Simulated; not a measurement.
# Screening in In2S3 (R-3c)

Wanted: ε∞ of In2S3 (R-3c) from perturbation theory, a sum over states and the RPA step of G0W0, with cost.

Program: an electronic-structure code. Level of theory: linear response on PBEsol, plane waves, PAW. Results are calculated unless marked as measured.

### Step 1. Starting point

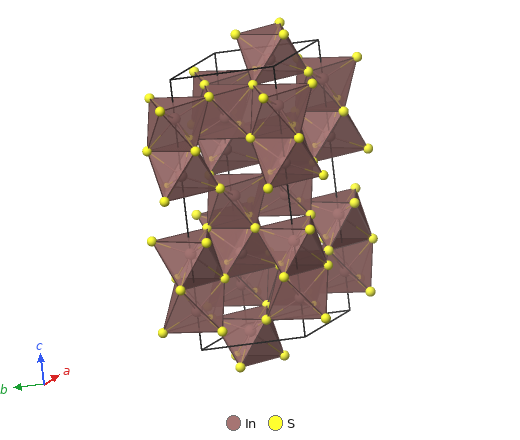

The cell as given, from a free direction (indium brown, sulfur yellow). This picture shows the conventional cell, with its axes. Some periodic images of atoms are drawn too.

Geometry: measured cell, ions relaxed with PBEsol. The runs that relaxed it are not among those shown. The default PAW set here is soft_2. Its files were made with PBE.

### Step 2. Response to a homogeneous field

ε∞ sets how strongly the crystal screens. Perturbation theory gives it with local fields and without a sum over empty bands.

This step: dielectric response by perturbation theory, PBEsol, plane waves, PAW.

input.yaml

```yaml
crystal:
  lattice:
    - [3.2805, 1.8939975581, 5.8566666667]
    - [-3.2805, 1.8939975581, 5.8566666667]
    - [0.0, -3.7879951162, 5.8566666667]
  atoms:
    - { symbol: In, position: [0.3554877276, 0.3554877276, 0.3554877276] }
    - { symbol: In, position: [0.1445122724, 0.1445122724, 0.1445122724] }
    - { symbol: In, position: [0.6445122724, 0.6445122724, 0.6445122724] }
    - { symbol: In, position: [0.8554877276, 0.8554877276, 0.8554877276] }
    - { symbol: S, position: [0.5471086967, 0.9528913033, 0.25] }
    - { symbol: S, position: [0.25, 0.5471086967, 0.9528913033] }
    - { symbol: S, position: [0.9528913033, 0.25, 0.5471086967] }
    - { symbol: S, position: [0.4528913033, 0.0471086967, 0.75] }
    - { symbol: S, position: [0.75, 0.4528913033, 0.0471086967] }
    - { symbol: S, position: [0.0471086967, 0.75, 0.4528913033] }
kpoints:
  mp_grid: { grid: [4, 4, 4] }
hamiltonian:
  xc: pbesol
scf:
  occupations: { method: fixed }
dielectric: {}
```

Started as:

```bash
dft run input.yaml --threads 3 --pin off --max-ram 92160MiB --backend cuda --events-out ev --progress --plain --runs-dir out --devices 1 --max-vram 13GiB
```

Numbers of over 12 decimals in the logs are rounded to 6 here.

Log:

```text
GPUs: using 1 of 1 available (devices: 1).
Engine: dft, x86_64-unknown-linux-gnu
Pseudopotentials: kind: paw
Pseudopotential: In, paw, valence charge 13, recommended cutoff 420 eV (normal), In.paw
Pseudopotential: S, paw, valence charge 6, recommended cutoff 420 eV (normal), S.paw
Functional definition: PBEsol
  exchange = pbesol_x
  correlation = pbesol_c
device memory: the entry about to start is reckoned to put 3.6 GiB on a device that reports 56.9 GiB free (of which the cap on the GPU budget leaves the run 13.0 GiB)
GPU FFT provider: cuFFT
GPU libraries: cuBLAS 13.8.2, cuFFT 12.4.0, cuSOLVER 12.3.4
Crystal: 10 atoms, lattice volume = 218.334 Å³
Basis set: ecut = 420 eV, 4243 PW (Γ), exchange–correlation on 96×96×96 points (8 copies of the dense FFT grid, shifted against one another)
Bands: 54, of which v1, the nominal top of the filled ones, is band 44 counted from 1 (43 counted from 0)
Symmetry: 12 space group operations
k-points: 24 of 64 (irreducible under 2 space group operations, time reversal used)
Non-local potential: In, projectors of the file, l = 0: 2, l = 1: 2, l = 2: 2, l = 3: 2
Non-local potential: S, projectors of the file, l = 0: 2, l = 1: 2, l = 2: 2
PAW form: soft (Blöchl's): semilocal exchange-correlation on the pseudo side does not see the compensation charge
PAW frozen core: In, regenerated for the run's functional, and the local potential with it (the file was generated under x = pbe(κ = 0.804, μ = 0.219515), c = pbe(β = 0.066725))
PAW frozen core: S, regenerated for the run's functional, and the local potential with it (the file was generated under x = pbe(κ = 0.804, μ = 0.219515), c = pbe(β = 0.066725))
PAW one-centre angular grid: In, 590 points (default); XC on 64 Gauss nodes
PAW one-centre angular grid: S, 110 points (default); XC on 64 Gauss nodes
Initial density: superposition of atomic densities (neutral atoms: chi_scale 0, normalization atom), corrected by the library's trained network
Initial wavefunctions: pseudopotential atomic-orbital guess
GPU buffer pool allocated for 110592 grid points (all kernels)
GPU transforms: local potential and band sums: pruned to the plane-wave sphere, on 48×48×48
Functional: x = pbesol(κ = 0.804, μ = 0.123457), c = pbesol(β = 0.046)
SCF iter   1: F=—  HF=-27416.771103 eV  |F-HF|=—  |Δ(HF+E_count)|=         —  Δρ=5.53e-3  dr2=8.72e-2  ethr=1.77e-3  ⟨swp⟩=5.1  Hψ=4190  notcnv=0  defer=180
preconditioner: auto → Resta (q_TF=auto, 2.345 Å⁻¹)  ε∞=4.2  [insulator: Δε(μ)=0.499 eV  Ē_g=13.271 eV  n_scr=58 (ndim 8)  ℏωp=23.6 eV  f_vac=0.018  ε∞_Penn≈4.2]
SCF iter   2: F=—  HF=-27416.747738 eV  |F-HF|=—  |Δ(HF+E_count)|=   2.34e-2  Δρ=2.20e-3  dr2=1.26e-2  ethr=9.91e-5  ⟨swp⟩=2.8  Hψ=2063  notcnv=0  defer=192
SCF iter   3: F=—  HF=-27416.744802 eV  |F-HF|=—  |Δ(HF+E_count)|=   2.94e-3  Δρ=4.52e-4  dr2=3.45e-4  ethr=1.43e-5  ⟨swp⟩=3.1  Hψ=2306  notcnv=0  defer=192
SCF iter   4: F=—  HF=-27416.744774 eV  |F-HF|=—  |Δ(HF+E_count)|=   2.75e-5  Δρ=1.34e-4  dr2=4.36e-5  ethr=3.92e-7  ⟨swp⟩=3.0  Hψ=2565  notcnv=0  defer=192
SCF iter   5: F=—  HF=-27416.744776 eV  |F-HF|=—  |Δ(HF+E_count)|=   2.09e-6  Δρ=3.22e-5  dr2=2.92e-6  ethr=4.95e-8  ⟨swp⟩=2.1  Hψ=2077  notcnv=0  defer=132
SCF iter   6: F=—  HF=-27416.745048 eV  |F-HF|=—  |Δ(HF+E_count)|=   2.71e-4  Δρ=6.93e-6  dr2=1.11e-7  ethr=3.32e-9  ⟨swp⟩=2.0  Hψ=2306  notcnv=0  defer=110
SCF iter   7: F=—  HF=-27416.745048 eV  |F-HF|=—  |Δ(HF+E_count)|=   1.25e-7  Δρ=1.41e-6  dr2=6.31e-9  ethr=1.26e-10  ⟨swp⟩=2.0  Hψ=2205  notcnv=0  defer=110
SCF iter   8: F=—  HF=-27416.745048 eV  |F-HF|=—  |Δ(HF+E_count)|=   7.15e-9  Δρ=4.65e-7  dr2=6.15e-10  ethr=7.17e-12  ⟨swp⟩=2.0  Hψ=2256  notcnv=0  defer=110
SCF iter   9: F=-27416.745048 eV  HF=-27416.745048 eV  |F-HF|=4.00e-11  |Δ(HF+E_count)|=  3.02e-10  Δρ=1.81e-7  dr2=9.29e-11  ethr=1.00e-12  ⟨swp⟩=12.2  Hψ=5430  notcnv=0
SCF 1 converged in 9 iterations: F = -27416.745048 eV  dr2 = 9.29e-11
  greatest PAW one-centre occupation: 0.985 electrons in one spin orbital (limit 2), on the In atom at site 3 (counted from 0), in its partial waves of l = 2
the response reads at least the filled bands of the reference SCF and the lowest empty band at each k-point, and that SCF's band table does not vouch for those bands. The notice of the band table in this run's record says why
device memory: the entry about to start is reckoned to put 1.2 GiB on a device that reports 66.7 GiB free (of which the cap on the GPU budget leaves the run 12.9 GiB)
NSCF: frozen V_eff on 1 k-points
device memory: the entry about to start is reckoned to put 1.3 GiB on a device that reports 66.2 GiB free (of which the cap on the GPU budget leaves the run 12.9 GiB)
NSCF: frozen V_eff on 1 k-points
device memory: the entry about to start is reckoned to put 1.2 GiB on a device that reports 66.0 GiB free (of which the cap on the GPU budget leaves the run 12.9 GiB)
NSCF: frozen V_eff on 1 k-points
device memory: the entry about to start is reckoned to put 1.2 GiB on a device that reports 64.5 GiB free (of which the cap on the GPU budget leaves the run 12.9 GiB)
NSCF: frozen V_eff on 1 k-points
device memory: the entry about to start is reckoned to put 1.2 GiB on a device that reports 64.5 GiB free (of which the cap on the GPU budget leaves the run 12.9 GiB)
NSCF: frozen V_eff on 1 k-points
device memory: the entry about to start is reckoned to put 0.1 GiB (of the 0.2 GiB reckoned in all, the device holds 0.1 GiB already) on a device that reports 64.5 GiB free (of which the cap on the GPU budget leaves the run 12.9 GiB)
device memory: the entry about to start is reckoned to put 2.8 GiB (of the 2.9 GiB reckoned in all, the device holds 0.1 GiB already) on a device that reports 64.5 GiB free (of which the cap on the GPU budget leaves the run 12.9 GiB)
DFPT response loops at Γ: preconditioner auto → Resta (q_TF=auto, 2.345 Å⁻¹)  ε∞=10.3 (no band partly filled); β = 1.00, the filter's whole step (`scf.mixing.beta` (0.50) is not read by the response loops at its default; to damp them type it under 1.00, their step now; it binds the ground state too); Broyden in place of MSR1
── the response to a field inside a basis, on 8×8×8 k-points: an SCF that follows is theirs, and a resumed run solves both again ──
device memory: the entry about to start is reckoned to put 0.8 GiB on a device that reports 42.4 GiB free (of which the cap on the GPU budget leaves the run 12.9 GiB)
GPU FFT provider: cuFFT
GPU libraries: cuBLAS 13.8.2, cuFFT 12.4.0, cuSOLVER 12.3.4
Bands: 45, of which v1, the nominal top of the filled ones, is band 44 counted from 1 (43 counted from 0)
k-points: 60
Initial density: handed on by an earlier stage of this run
Initial wavefunctions: pseudopotential atomic-orbital guess (no wavefunctions were taken with the density)
GPU buffer pool allocated for 110592 grid points (all kernels)
GPU transforms: band sums: pruned to the plane-wave sphere, on 48×48×48
Eigensolver: Dense (60 Hₖ)
SCF iter   1: F=—  HF=-27416.409876 eV  |F-HF|=—  |Δ(HF+E_count)|=         —  Δρ=4.68e-4  dr2=1.77e-4  ethr=1.00e-1
preconditioner: auto → Resta (q_TF=auto, 2.345 Å⁻¹)  ε∞=5.6  [insulator: Δε(μ)=0.585 eV  Ē_g=11.030 eV  n_scr=58 (ndim 8)  ℏωp=23.6 eV  f_vac=0.017  ε∞_Penn≈5.6]
SCF iter   2: F=—  HF=-27416.409918 eV  |F-HF|=—  |Δ(HF+E_count)|=   4.20e-5  Δρ=2.57e-4  dr2=5.94e-5  ethr=2.01e-7
SCF iter   3: F=—  HF=-27416.409943 eV  |F-HF|=—  |Δ(HF+E_count)|=   2.53e-5  Δρ=3.23e-5  dr2=2.42e-6  ethr=6.75e-8
SCF iter   4: F=—  HF=-27416.409944 eV  |F-HF|=—  |Δ(HF+E_count)|=   4.31e-7  Δρ=7.20e-6  dr2=1.94e-7  ethr=2.75e-9
SCF iter   5: F=-27416.409944 eV  HF=-27416.409944 eV  |F-HF|=1.22e-8  |Δ(HF+E_count)|=   1.27e-7  Δρ=2.86e-6  dr2=3.15e-8  ethr=2.20e-10
SCF 1 converged in 5 iterations: F = -27416.409944 eV  dr2 = 3.15e-8
  greatest PAW one-centre occupation: 0.985 electrons in one spin orbital (limit 2), on the In atom at site 2 (counted from 0), in its partial waves of l = 2
device memory: the entry about to start is reckoned to put 0.1 GiB (of the 0.4 GiB reckoned in all, the device holds 0.4 GiB already) on a device that reports 43.9 GiB free (of which the cap on the GPU budget leaves the run 12.7 GiB)
device memory: the entry about to start is reckoned to put 5.0 GiB on a device that reports 43.9 GiB free (of which the cap on the GPU budget leaves the run 12.6 GiB)
DFPT response loops at Γ: preconditioner auto → Resta (q_TF=auto, 2.345 Å⁻¹)  ε∞=10.1 (no band partly filled); β = 1.00, the filter's whole step (`scf.mixing.beta` (0.50) is not read by the response loops at its default; to damp them type it under 1.00, their step now; it binds the ground state too); Broyden in place of MSR1
SCF converged after 9 iterations
Free energy (F): -27416.745048 eV
Harris-Foulkes:  -27416.745048 eV  (|F-HF|=4.00e-11)
Internal energy: -27416.745048 eV  (E = F + TS)
E sigma→0 (E₀):  -27416.745048 eV
Fermi energy:    6.947888 eV
--- Per-component energies (eV) ---
  E_band       = -158.179715
  E_kinetic    = 1617.359160
  E_local      = -5750.851110  (includes V_loc(G=0)·N_el)
  E_nonlocal   = 1653.487044
  E_hartree    = 2250.904008
  E_xc         = -1427.292896
  E_vxc        = -920.302001  (∫ρ·V_xc dr)
  E_paw        = -19853.650212  (= ΣΔE_a)
  E_vpaw       = -1259.681398  (= ΣTr[D̂ρ^β])
  E_aug_tail   = 0.000113  (compensation charges beyond the density's cutoff)
  E_ewald      = -5908.016460
  E_core_change = 1.315306  (= ΣΔE_core)
  E_smearing   = -0.000000  (= −TS)
  E_closure    = -0.000000  (closes the sum)
  Σ components = -27416.745048   (vs F -27416.745048, Δ=0.00e0)
--- Band table (eV; the first three rows and the last of 24) ---
  k-point 0: bands = [... 40 lower, 6.7340, 6.7340, 6.7829, 6.7829, 7.5091, 9.4150, 9.8498, 11.9438, ... 6 higher]
  k-point 1: bands = [... 40 lower, 6.3490, 6.3550, 6.8106, 6.9479, 9.0315, 9.3316, 10.1869, 10.9872, ... 6 higher]
  k-point 2: bands = [... 40 lower, 6.0271, 6.0271, 6.8278, 6.8278, 9.2685, 9.2685, 10.1824, 10.1824, ... 6 higher]
  k-point 23: bands = [... 40 lower, 6.7175, 6.7175, 6.7175, 6.7175, 9.1864, 9.1864, 10.4577, 10.4577, ... 6 higher]
--- Dielectric response (ions clamped): 3 representative field directions + reference, inside a basis on a mesh of 512 k-points (Σ response iterations 15) ---
  ε∞ (high-frequency dielectric tensor):
        9.495458    -0.000000     0.000000
       -0.000000     9.495458    -0.000000
        0.000000    -0.000000     9.257151
  Born effective charges Z* (e; rows j = field, columns β = displacement):
    site 0:
         3.88301   -0.14456   -0.00000
         0.14456    3.88301   -0.00000
         0.00000    0.00000    3.81481
    site 1:
         3.88301    0.14456   -0.00000
        -0.14456    3.88301   -0.00000
         0.00000    0.00000    3.81481
    site 2:
         3.88301   -0.14456   -0.00000
         0.14456    3.88301   -0.00000
         0.00000    0.00000    3.81481
    site 3:
         3.88301    0.14456   -0.00000
        -0.14456    3.88301   -0.00000
         0.00000    0.00000    3.81481
    site 4:
        -2.64660   -0.00000   -0.00000
         0.00000   -2.53074    0.59096
         0.00000    0.84095   -2.54320
    site 5:
        -2.55971    0.05017   -0.51179
         0.05017   -2.61764   -0.29548
        -0.72828   -0.42047   -2.54320
    site 6:
        -2.55971   -0.05017    0.51179
        -0.05017   -2.61764   -0.29548
         0.72828   -0.42047   -2.54320
    site 7:
        -2.64660   -0.00000   -0.00000
         0.00000   -2.53074    0.59096
         0.00000    0.84095   -2.54320
    site 8:
        -2.55971    0.05017   -0.51179
         0.05017   -2.61764   -0.29548
        -0.72828   -0.42047   -2.54320
    site 9:
        -2.55971   -0.05017    0.51179
        -0.05017   -2.61764   -0.29548
         0.72828   -0.42047   -2.54320
  Z* charge neutrality: 4.521e-2 e pre-enforcement
  solved inside a basis spanned on kpoints, on 8×8×8 k-points transformed towards the longest dipole: ε∞ is read to err by 5.6e-2, Z* by 2.5e-2 e (field_mesh: kpoints solves on kpoints); Z* is corrected for what the basis lacks
```

It took 55 s on 1 × NVIDIA H100 80GB HBM3 (shared by 6 runs) with 3 threads of AMD EPYC 7R13 (Zen 3), shared host; peak memory 3.6 GiB.

In the SCF lines HF is the Harris–Foulkes energy and dr2 the Hartree energy of the density residual, in eV; the loop may stop once dr2 is under the threshold and the program's other checks hold. Hψ counts applications of the Hamiltonian.

Numbers from this step:

- stated error of ε∞: 0.056

One over ε∞ averages 0.11, well under the quarter of exact exchange in PBE0, which by this rule of thumb may open the gap too far.

High-frequency dielectric tensor:

```
9.50 0.00 0.00
0.00 9.50 0.00
0.00 0.00 9.26
```

Born effective charge (e), principal values of the symmetric part by kind of site:

```csv
atom,atoms with these values,low,middle,high,mean
In1,4,3.81,3.88,3.88,3.86
S5,6,-3.25,-2.65,-1.82,-2.57
```

In full for In1:

```
 3.88 -0.14  0.00
 0.14  3.88  0.00
 0.00  0.00  3.81
```

### Step 3. Independent-particle spectrum

The independent-particle spectrum shows where the oscillator strength lies, before excitons and local fields.

This step: independent-particle optics on PBEsol, plane waves, PAW.

input.yaml, as its differences from that of step 2:

```diff
@@ -22,2 +22,4 @@
   occupations: { method: fixed }
-dielectric: {}
+  n_extra_bands: 149
+output:
+  optics: { e_range: [0, 25], de: 0.1, sigma: 0.2 }
```

Log:

```text
[...]
GPUs: using 1 of 1 available (devices: 1).
[...]
GPU FFT provider: cuFFT
GPU libraries: cuBLAS 13.8.2, cuFFT 12.4.0, cuSOLVER 12.3.4
Crystal: 10 atoms, lattice volume = 218.334 Å³
Basis set: ecut = 420 eV, 4243 PW (Γ)
Bands: 193, of which v1, the nominal top of the filled ones, is band 44 counted from 1 (43 counted from 0)
Symmetry: 12 space group operations
[...]
k-points: 13 of 64
[...]
GPU buffer pool allocated for 110592 grid points (all kernels)
[...]
SCF iter   1: F=—  HF=-27416.775162 eV  |F-HF|=—  |Δ(HF+E_count)|=         —  Δρ=5.17e-3  dr2=7.63e-2  ethr=1.77e-3  ⟨swp⟩=4.2  Hψ=8711  notcnv=0  defer=1890
[...]
SCF iter   9: F=-27416.745158 eV  HF=-27416.745158 eV  |F-HF|=7.28e-12  |Δ(HF+E_count)|=  9.46e-11  Δρ=4.32e-8  dr2=3.53e-12  ethr=1.00e-12  ⟨swp⟩=14.1  Hψ=20983  notcnv=0
SCF 1 converged in 9 iterations: F = -27416.745158 eV  dr2 = 3.53e-12
[...]
Optics k sum: 0 of 13 k-points
Optics k sum: 1 of 13 k-points
[...]
Optics k sum: 13 of 13 k-points
[...]
SCF converged after 9 iterations
Free energy (F): -27416.745158 eV
[...]
Internal energy: -27416.745158 eV  (E = F + TS)
E sigma→0 (E₀):  -27416.745158 eV
Fermi energy:    6.947888 eV
[...]
--- Band table (eV; the first three rows and the last of 13) ---
  k-point 0: bands = [... 40 lower, 6.7340, 6.7340, 6.7829, 6.7829, 7.5091, 9.4150, 9.8498, 11.9438, ... 145 higher]
  k-point 1: bands = [... 40 lower, 6.3490, 6.3550, 6.8106, 6.9479, 9.0315, 9.3316, 10.1870, 10.9872, ... 145 higher]
  k-point 2: bands = [... 40 lower, 6.0271, 6.0271, 6.8278, 6.8278, 9.2685, 9.2685, 10.1824, 10.1824, ... 145 higher]
  k-point 12: bands = [... 40 lower, 6.7175, 6.7175, 6.7175, 6.7175, 9.1864, 9.1864, 10.4577, 10.4577, ... 145 higher]
```

Run time: 73 s. Hardware: 1 × NVIDIA H100 80GB HBM3 (shared by 6 runs) with 3 threads; peak memory 2.1 GiB; 95 s of CPU time.

This step gave:

- ε∞ without local fields (xx, yy, zz): 10.02, 10.02, 9.730
- electrons in the f-sum (xx, yy, zz): 73.25, 73.25, 73.15
- bands in the explicit sum (the static value is completed to all bands): 193

The sum gives ε∞ = 10.02 and 9.73 without local fields.

The ε₂ has structure finer than the step of the table below, so its rows give means over 2 eV, whole bins alone (the curve runs from 0 to 25 eV). Peaks (eV: height): xx=yy 3.4: 13.0, 5.3: 14.2; zz 3.1: 12.3, 5.1: 11.2.

Independent particles, no local fields, Gaussian width 0.2 eV. Table of ε₂ by photon energy; means over each step:

```csv
photon energy (eV),xx=yy,zz
2,2.87,3.75
4,10.7,9.18
6,10.2,8.86
8,4.64,5.25
10,2.57,2.97
12,1.22,1.29
14,0.666,0.649
16,0.438,0.433
18,0.371,0.420
20,0.391,0.406
22,0.317,0.289
24,0.209,0.212
```

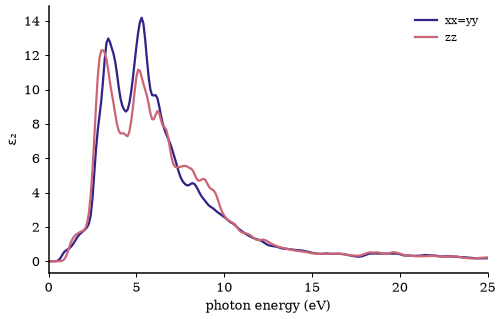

ε₂, plotted against photon energy.

The loss function has structure finer than the step of the table below, so its rows give means over 1 eV, whole bins alone (the curve runs from 0 to 25 eV). Peaks (eV: height): xx=yy 17.2: 2.76, 20.1: 1.63; zz 17.1: 2.51, 20.2: 1.81.

Independent particles, no local fields, Gaussian width 0.2 eV. The loss function by photon energy; means over each step:

```csv
photon energy (eV),xx=yy,zz
1,0.00487,0.00415
2,0.0116,0.0129
3,0.0331,0.0463
4,0.0738,0.0899
5,0.0684,0.0811
6,0.0996,0.114
7,0.133,0.153
8,0.185,0.179
9,0.214,0.191
10,0.258,0.214
11,0.309,0.297
12,0.410,0.416
13,0.622,0.555
14,0.977,0.913
15,1.55,1.63
16,2.25,2.26
17,2.52,2.32
18,1.51,1.38
19,1.38,1.41
20,1.48,1.59
21,1.14,1.26
22,1.08,0.994
23,0.898,0.850
24,0.650,0.548
```

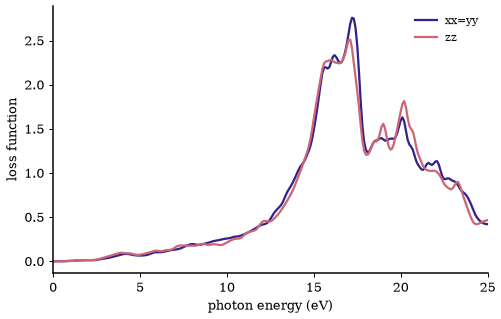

Loss function against photon energy.

(Part 1 of 2 ends here.)

[Paths, hosts, dates, memory and timing lines, banners, echoed tables and standing remarks are left out of the program output.]

[Logs are printed without paths, hosts, clocks, repeated set-up lines and the standing remarks that a program may print on its own settings, such as how far it seeks lower states.]

[Runs of the session that timed out or met a known fault of the program may be left out.]

[Cells called generated may have been cut or substituted from an entry of the Crystallography Open Database or the Materials Project.]

[Hosts, paths, dates, database ids (printed as entryN), source tags and the programs' standing remarks are cut or masked in the printed files.]
